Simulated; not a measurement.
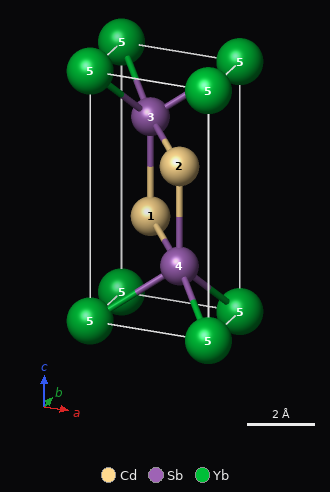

Figure 1. The structure as given in the input (ball-and-stick view of the cell of the calculation, seen slightly off an axis; atoms are numbered from 1 in the order of the input). An atom can appear more than once, as a periodic image. Near neighbours in the periodic cell (some may lie outside the picture): Cd has 4 Sb at 2.92 to 3.04 Å; Sb has 4 Cd at 2.92 to 3.04 Å and 3 Yb at 3.26 Å; Yb has 6 Sb at 3.26 Å.

**Single-point calculation of YbCd2Sb2**

- system: YbCd2Sb2 (P-3m1, 5 atoms in the cell)
- method: DFT PBE, scalar-relativistic, plane waves, PAW, no spin polarisation

The structure derives from a Materials Project entry. Figures and captions count atoms from 1; the log counts them from 0 in places.

Input file:
```yaml
crystal:
  lattice:
    - [4.73333912, 0.0, 0.0]
    - [-2.36666956, 4.09919192, 0.0]
    - [0.0, 0.0, 7.62937625]
  atoms:
    - { symbol: Cd, position: [0.3333333333, 0.6666666667, 0.36807] }
    - { symbol: Cd, position: [0.6666666667, 0.3333333333, 0.63193] }
    - { symbol: Sb, position: [0.3333333333, 0.6666666667, 0.766446] }
    - { symbol: Sb, position: [0.6666666667, 0.3333333333, 0.233554] }
    - { symbol: Yb, position: [0.0, 0.0, 0.0] }
basis:
  ecutwfc: 420
kpoints:
  mp_grid: { grid: [6, 6, 4] }
hamiltonian:
  xc: pbe
scf:
  occupations: { method: gaussian, width: 0.1 }
output:
  forces: true
  stress: true
  eigenvalues: true
```

Machine: 8 threads of Arm Neoverse V2, 24 GiB of memory available, shared host.

Launch command:
```bash
dft run input.yaml --threads 8 --pin off --max-ram 14336MiB --backend cpu --events-out ev --progress --plain --runs-dir out
```

The program's output:
```
Engine: dft, aarch64-unknown-linux-gnu
Pseudopotentials: kind: paw
Pseudopotential: Cd, paw, valence charge 20, recommended cutoff 420 eV (normal), Cd.paw
Pseudopotential: Sb, paw, valence charge 15, recommended cutoff 420 eV (normal), Sb.paw
Pseudopotential: Yb, paw, valence charge 24, recommended cutoff 420 eV (normal), Yb.paw
Functional definition: PBE
  parameter kappa = 0.804
  parameter beta = 0.06672455060314922
  exchange = pbe_x(kappa = kappa, mu = beta*pi^2/3)
  correlation = pbe_c(beta = beta)
Crystal: 5 atoms, lattice volume = 148.032 Å³
Basis set: ecut = 420 eV, 2863 PW (Γ), exchange–correlation on 64×64×108 points (8 copies of the dense FFT grid, shifted against one another)
Bands: 57, of which v1, the nominal top of the filled ones, is band 47 counted from 1 (46 counted from 0)
Symmetry: 12 space group operations
Space group: P-3m1 (ITA 164), of the structure as read, at distance tolerance 5.3e-5 Å
k-points: 24 of 144
Non-local potential: Cd, projectors of the file, l = 0: 3, l = 1: 2, l = 2: 2, l = 3: 1
Non-local potential: Sb, projectors of the file, l = 0: 2, l = 1: 2, l = 2: 2, l = 3: 2
Non-local potential: Yb, projectors of the file, l = 0: 3, l = 1: 2, l = 2: 2, l = 3: 3
PAW form: soft (Blöchl's): semilocal exchange-correlation on the pseudo side does not see the compensation charge
PAW one-centre angular grid: Cd, 590 points (default); XC on 64 Gauss nodes
PAW one-centre angular grid: Sb, 590 points (default); XC on 64 Gauss nodes
PAW one-centre angular grid: Yb, 590 points (default); XC on 64 Gauss nodes
Initial density: superposition of atomic densities (neutral atoms: chi_scale 0, normalization atom), corrected by the library's trained network
Initial wavefunctions: pseudopotential atomic-orbital guess
Functional: x = pbe(κ = 0.804, μ = 0.2195149727645171), c = pbe(β = 0.06672455060314922)
SCF iter   1: F=—  HF=-43275.028469 eV  |F-HF|=—  |Δ(HF+E_count)|=         —  Δρ=4.97e-3  dr2=4.31e-2  ethr=1.77e-3  ⟨swp⟩=6.9  Hψ=5953  notcnv=0  defer=4
preconditioner: auto → LDOS  [insulator: Δε(μ)=0.152 eV  Ē_g=8.310 eV  σ=0.100 eV  W_gap=0.52  n_scr=36 (ndim 8)  ℏωp=21.6 eV  f_vac=0.057  D(μ)=1.11/eV (n_scr^D=2)  ε∞_Penn≈7.7  β→1.0]
SCF iter   2: F=—  HF=-43275.017902 eV  |F-HF|=—  |Δ(HF+E_count)|=   1.06e-2  Δρ=3.79e-3  dr2=1.97e-2  ethr=4.58e-5  ⟨swp⟩=2.0  Hψ=2767  notcnv=0  defer=13
SCF iter   3: F=—  HF=-43275.018744 eV  |F-HF|=—  |Δ(HF+E_count)|=   8.42e-4  Δρ=4.12e-3  dr2=2.26e-2  ethr=2.10e-5  ⟨swp⟩=2.0  Hψ=2302  notcnv=0  defer=13
SCF iter   4: F=—  HF=-43275.016244 eV  |F-HF|=—  |Δ(HF+E_count)|=   2.50e-3  Δρ=2.15e-3  dr2=6.29e-3  ethr=2.10e-5  ⟨swp⟩=2.0  Hψ=1653  notcnv=0  defer=13
SCF iter   5: F=—  HF=-43275.015408 eV  |F-HF|=—  |Δ(HF+E_count)|=   8.35e-4  Δρ=6.19e-4  dr2=5.43e-4  ethr=6.69e-6  ⟨swp⟩=2.0  Hψ=1801  notcnv=0  defer=13
SCF iter   6: F=—  HF=-43275.015360 eV  |F-HF|=—  |Δ(HF+E_count)|=   4.83e-5  Δρ=8.54e-5  dr2=9.79e-6  ethr=5.78e-7  ⟨swp⟩=2.0  Hψ=2224  notcnv=0  defer=12
SCF iter   7: F=—  HF=-43275.015362 eV  |F-HF|=—  |Δ(HF+E_count)|=   1.66e-6  Δρ=5.75e-5  dr2=4.87e-6  ethr=1.04e-8  ⟨swp⟩=1.8  Hψ=1796  notcnv=0  defer=12
SCF iter   8: F=-43275.015361 eV  HF=-43275.015361 eV  |F-HF|=2.41e-8  |Δ(HF+E_count)|=   5.63e-7  Δρ=4.72e-6  dr2=2.31e-8  ethr=1.06e-10  ⟨swp⟩=11.3  Hψ=8610  notcnv=0
SCF 1 converged in 8 iterations: F = -43275.015361 eV  dr2 = 2.31e-8
  greatest PAW one-centre occupation: 1.000 electrons in one spin orbital (limit 2), on the Cd atom at site 1 (counted from 0), in its partial waves of l = 0
```

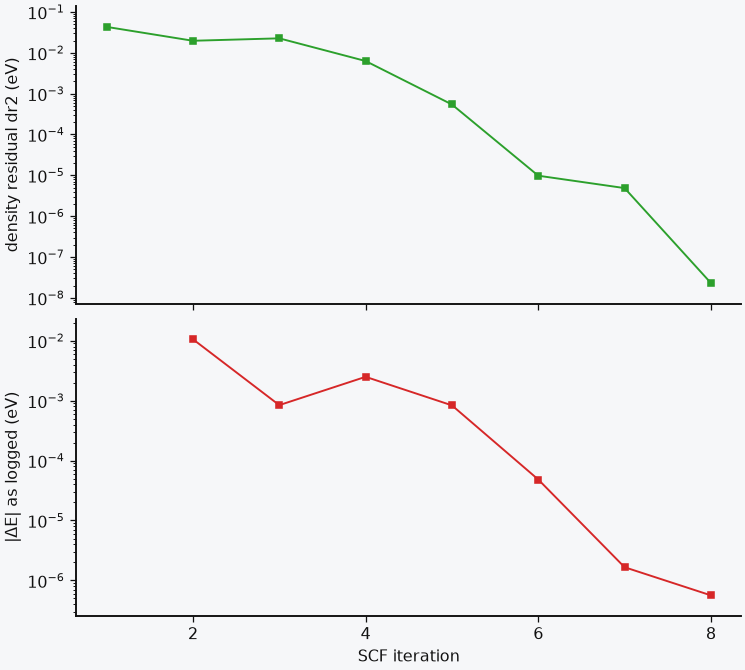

Figure 2. Convergence of the self-consistent field: density residual dr2 and size of the energy change against the SCF iteration. The residual falls almost steadily, with no more than small rises.

```
SCF converged after 8 iterations
Free energy (F): -43275.015361 eV
Harris-Foulkes:  -43275.015361 eV  (|F-HF|=2.41e-8)
Internal energy: -43275.006724 eV  (E = F + TS)
E sigma→0 (E₀):  -43275.011043 eV
Entropy (-TS):   -0.008637 eV (-1.727 meV/atom)
Fermi energy:    10.757981 eV
--- Per-component energies (eV) ---
  E_band       = -1253.691283
  E_kinetic    = 1776.049377
  E_local      = -16663.660807  (includes V_loc(G=0)·N_el)
  E_nonlocal   = 1347.614851
  E_hartree    = 7542.499936
  E_xc         = -792.995393
  E_vxc        = -838.408080  (∫ρ·V_xc dr)
  E_paw        = -24675.847572  (= ΣΔE_a)
  E_vpaw       = -1960.280509  (= ΣTr[D̂ρ^β])
  E_aug_tail   = 0.000027  (compensation charges beyond the density's cutoff)
  E_ewald      = -11808.667142
  E_smearing   = -0.008637  (= −TS)
  E_closure    = 0.000000  (closes the sum)
  Σ components = -43275.015361   (vs F -43275.015361, Δ=0.00e0)
--- Forces (eV/Å), atoms counted from 1 ---
  atom   1  Cd     0.00000000     0.00000000     0.01109323
  atom   2  Cd    -0.00000000    -0.00000000    -0.01109323
  atom   3  Sb     0.00000000     0.00000000     0.00416621
  atom   4  Sb     0.00000000    -0.00000000    -0.00416621
  atom   5  Yb     0.00000000    -0.00000000     0.00000000
  max |Σ_I F_I| component: 9.25e-18 eV/Å
--- Stress (GPa, compression-positive) ---
       -0.267045       0.000000       0.000000
       -0.000000      -0.267045       0.000000
        0.000000       0.000000      -1.166678
  P = ⅓ Tr σ = -0.5669 GPa (-5.669 kbar)
--- Band table (eV; the first three rows and the last of 24) ---
  k-point 0: bands = ["-92.4049", "-92.4046", "-53.4658", "-53.4658", "-53.4633", "-53.4633", "-53.4587", "-53.4560", "-40.8918", "-18.0415", "-18.0415", "-18.0401", "-18.0401", "-18.0295", "-18.0294", "-18.0219", "-18.0219", "-18.0206", "-18.0206", "-13.3477", "-13.3069", "-13.3069", "0.1779", "0.6583", "1.4777", "1.4777", "1.4875", "1.4875", "1.7022", "1.7022", "1.7865", "1.9014", "1.9014", "2.2214", "5.5481", "9.0797", "9.0797", "9.8288", "10.1214", "10.1214", "10.4989", "10.5083", "10.5083", "10.5294", "10.7295", "10.8956", "10.8956", "10.9187", "11.0590", "12.4515", "12.6745", "12.6745", "13.7428", "13.7428", "14.1499", "14.1499", "15.2126"]
  k-point 1: bands = ["-92.4049", "-92.4046", "-53.4658", "-53.4658", "-53.4633", "-53.4633", "-53.4587", "-53.4560", "-40.8918", "-18.0417", "-18.0417", "-18.0400", "-18.0400", "-18.0295", "-18.0294", "-18.0219", "-18.0219", "-18.0206", "-18.0206", "-13.3477", "-13.3069", "-13.3069", "0.2619", "0.6384", "1.4758", "1.4758", "1.4883", "1.4883", "1.7041", "1.7041", "1.7851", "1.9003", "1.9003", "2.0050", "6.0474", "9.0759", "9.2026", "9.2026", "9.9901", "9.9901", "10.4173", "10.5084", "10.5084", "10.5294", "10.5302", "10.6923", "10.7545", "10.7545", "11.8563", "12.7603", "12.7603", "13.0127", "13.6883", "13.6883", "14.4134", "14.6405", "14.6405"]
  k-point 2: bands = ["-92.4049", "-92.4046", "-53.4658", "-53.4658", "-53.4633", "-53.4633", "-53.4587", "-53.4560", "-40.8918", "-18.0418", "-18.0418", "-18.0399", "-18.0399", "-18.0295", "-18.0294", "-18.0219", "-18.0219", "-18.0207", "-18.0207", "-13.3478", "-13.3069", "-13.3069", "0.3809", "0.5926", "1.4739", "1.4739", "1.4891", "1.4891", "1.7059", "1.7059", "1.7874", "1.7983", "1.8991", "1.8991", "6.7777", "8.1533", "9.4263", "9.4263", "9.7366", "9.7366", "10.4765", "10.5083", "10.5083", "10.5294", "10.5298", "10.6142", "10.6620", "10.6620", "11.9143", "12.7427", "12.7427", "13.9207", "13.9383", "13.9383", "14.4035", "14.9314", "14.9314"]
  k-point 23: bands = ["-92.4048", "-92.4048", "-53.4661", "-53.4649", "-53.4649", "-53.4630", "-53.4570", "-53.4570", "-40.8915", "-18.0409", "-18.0407", "-18.0407", "-18.0398", "-18.0286", "-18.0286", "-18.0213", "-18.0209", "-18.0209", "-18.0205", "-13.3397", "-13.3254", "-13.3254", "0.6763", "0.6763", "1.5182", "1.5953", "1.6491", "1.6491", "1.6722", "1.7291", "1.7291", "1.8434", "2.5491", "2.5491", "5.8302", "5.8302", "7.4191", "7.4462", "8.9676", "8.9676", "10.4877", "10.4877", "10.4935", "10.5056", "10.5237", "10.5237", "10.5357", "11.8614", "11.8614", "13.2951", "13.9882", "13.9882", "14.1672", "14.8946", "15.0030", "15.0030", "16.6571"]
```

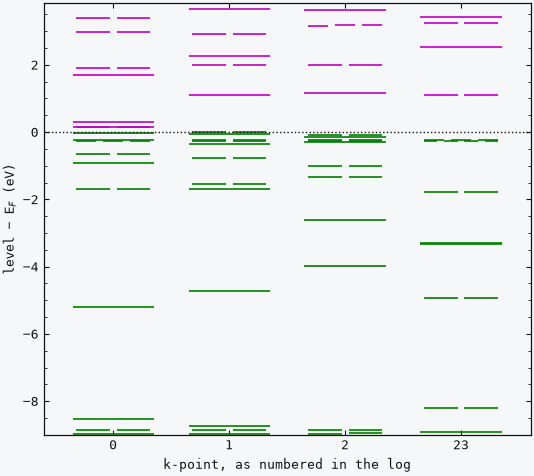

Figure 3. Kohn–Sham levels near the Fermi level (dotted) at the few k-points that the log prints; levels within 0.02 eV of each other stand side by side. The system is metallic on the full mesh.

Results in brief:

```tsv
quantity	value
outcome	converged
space group (tolerance 0.01 Å)	P-3m1 (164)
electrons treated	94
free energy	−43275.0154 eV
Fermi energy	10.758 eV
gap on the k-point mesh	none (metallic)
pressure	−0.57 GPa
largest force (length of the vector)	0.011 eV/Å
wall time	1.9 s (CPU time 13 s)
peak memory	0.75 GiB
```
